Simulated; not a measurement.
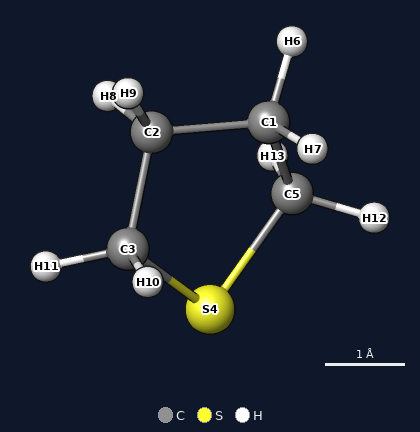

The structure (ball-and-stick view, seen at a tilt; atoms are numbered from 1 in the order of the input). Bond lengths as drawn: C–C 1.52 Å, C–H 1.09 Å and C–S 1.82 Å.

**Single-point calculation of C4H8S**

System: C4H8S.
Method: RKS B3LYP-D4/def2-TZVPP.

The geometry comes from this level: PBE0-D4/def2-TZVP. Figures and captions count atoms from 1; the log counts them from 0 in places.

The input:
```yaml
crystal:
  periodic: [false, false, false]
  atoms:
    - {symbol: C, position_ang: [-0.382764, 0.819193, 0.512448]}
    - {symbol: C, position_ang: [0.118222, -0.573967, 0.858324]}
    - {symbol: C, position_ang: [1.070278, -0.975042, -0.256962]}
    - {symbol: S, position_ang: [0.346881, -0.321178, -1.796635]}
    - {symbol: C, position_ang: [-0.840010, 0.761596, -0.936243]}
    - {symbol: H, position_ang: [-1.193087, 1.143706, 1.170816]}
    - {symbol: H, position_ang: [0.435491, 1.539165, 0.611939]}
    - {symbol: H, position_ang: [-0.725438, -1.270387, 0.890477]}
    - {symbol: H, position_ang: [0.613498, -0.606467, 1.832504]}
    - {symbol: H, position_ang: [2.059822, -0.537120, -0.108671]}
    - {symbol: H, position_ang: [1.181049, -2.056169, -0.345314]}
    - {symbol: H, position_ang: [-0.841633, 1.741318, -1.414840]}
    - {symbol: H, position_ang: [-1.842310, 0.335329, -1.017842]}
basis:
  gaussian: {orbitals: def2-TZVPP}
hamiltonian: {xc: {name: B3LYP}, dispersion: d4}
output: {forces: true, orbitals: {seedname: orbitals}}
```

Run on 4 threads of Arm Neoverse V2, 23 GiB of memory available, shared host.

Run as:
```bash
dft run in.yaml --threads 4 --pin off --events-out ev --progress --plain --max-ram 10444MiB
```

What the program printed:
```
Functional definition: B3LYP
  name "B3LYP"
  cite "Stephens, Devlin, Chabalowski & Frisch, J. Phys. Chem. 98, 11623 (1994) doi:10.1021/j100096a001"
  cite "Becke, Phys. Rev. A 38, 3098 (1988) doi:10.1103/PhysRevA.38.3098"
  cite "Lee, Yang & Parr, Phys. Rev. B 37, 785 (1988) doi:10.1103/PhysRevB.37.785"
  cite "Vosko, Wilk & Nusair, Can. J. Phys. 58, 1200 (1980) doi:10.1139/p80-159"
  parameter a0 = 0.2
  parameter ax = 0.72
  parameter ac = 0.81
  exchange = (1 - a0 - ax)*slater_x + ax*b88_x + a0*exact_x
  correlation = (1 - ac)*vwn_rpa_c + ac*lyp_c
1488 factors; their error is unknown
mean field evaluation 1: about -15104.3357 eV, gradient 7.3e1 eV
mean field evaluation 2: about -15086.7382 eV, gradient 1.1e2 eV
mean field evaluation 4: about -15116.7239 eV, gradient 2.6e0 eV
mean field evaluation 8: about -15116.7373 eV, gradient 1.5e-1 eV
mean field evaluation 16: about -15116.7125 eV, gradient 5.3e-4 eV
mean field -15116.71249716 eV, -555.5289377949 hartree, gradient 2.0e-5 eV, S^2 0.000000; 0 other end points of the search recorded, 0 dependent functions left out
the calculation of the forces begins
reference -15116.71277759 eV, -555.5289481005 hartree; 24, 24 occupied and 254, 254 virtual orbitals, 1488 factors
Total energy: -15117.19913197 eV, -555.5468212941 hartree
Atom 0 at    -0.382764     0.819193     0.512448 Å, force    -0.046916     0.234991     0.190598 eV/Å
Atom 1 at     0.118222    -0.573967     0.858324 Å, force    -0.040249    -0.154162     0.261474 eV/Å
Atom 2 at     1.070278    -0.975042    -0.256962 Å, force     0.286393    -0.215287     0.092511 eV/Å
Atom 3 at     0.346881    -0.321178    -1.796635 Å, force     0.087277    -0.080891    -0.452143 eV/Å
Atom 4 at    -0.840010     0.761596    -0.936243 Å, force    -0.285960     0.214821    -0.094936 eV/Å
Atom 5 at    -1.193087     1.143706     1.170816 Å, force     0.049126    -0.010217    -0.029737 eV/Å
Atom 6 at     0.435491     1.539165     0.611939 Å, force    -0.052622    -0.029915     0.008710 eV/Å
Atom 7 at    -0.725438    -1.270387     0.890477 Å, force     0.047687     0.034449     0.016508 eV/Å
Atom 8 at     0.613498    -0.606467     1.832504 Å, force    -0.034330    -0.003513    -0.047068 eV/Å
Atom 9 at     2.059822    -0.537120    -0.108671 Å, force    -0.054503    -0.043312     0.002353 eV/Å
Atom 10 at     1.181049    -2.056169    -0.345314 Å, force     0.011316     0.068313     0.013734 eV/Å
Atom 11 at    -0.841633     1.741318    -1.414840 Å, force    -0.019846    -0.060356     0.030758 eV/Å
Atom 12 at    -1.842310     0.335329    -1.017842 Å, force     0.052627     0.045079     0.007238 eV/Å
Dipole moment:    -0.079261     0.073370     0.410470 e Å
```

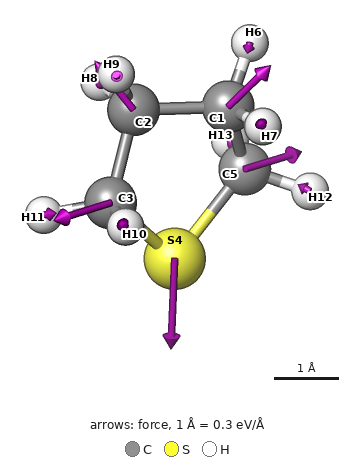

Forces on the atoms as pink arrows (ball-and-stick view, seen at a tilt; atoms are numbered from 1 in the order of the input). The largest act on S4 (0.47 eV/Å); C3, C5 (0.37 eV/Å); C1, C2 (0.31 eV/Å). The geometry is not a stationary point of this energy.

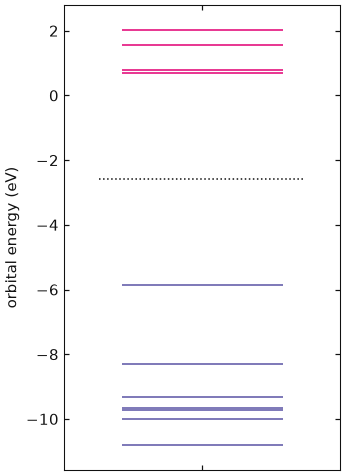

Orbital energies near the frontier; the dotted line parts filled from empty levels, and levels within 0.02 eV of each other stand side by side. Highest filled −5.87 eV, lowest empty 0.70 eV, 6.57 eV apart.

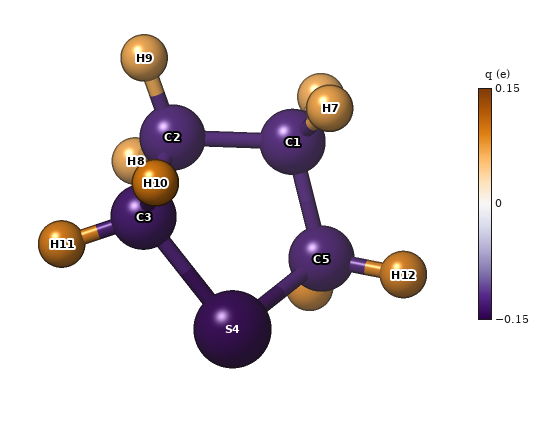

Mulliken charges, as the colour of each atom (ball-and-stick view, seen at a tilt; atoms are numbered from 1 in the order of the input). By element: C −0.13, S −0.15 and H +0.07 to +0.10 e.

Key numbers:

| quantity | value |
| --- | --- |
| outcome | converged |
| total energy | −15117.1991 eV |
| mean-field energy | −15116.7128 eV |
| dispersion energy | −0.4864 eV |
| SCF solution under orbital rotations | stable |
| HOMO | −5.87 eV |
| LUMO | 0.70 eV |
| largest force (length of the vector) | 0.468 eV/Å |
| dipole moment | 2.04 D |
| wall time | 6 s (CPU time 22 s) |
| peak memory | 0.89 GiB |
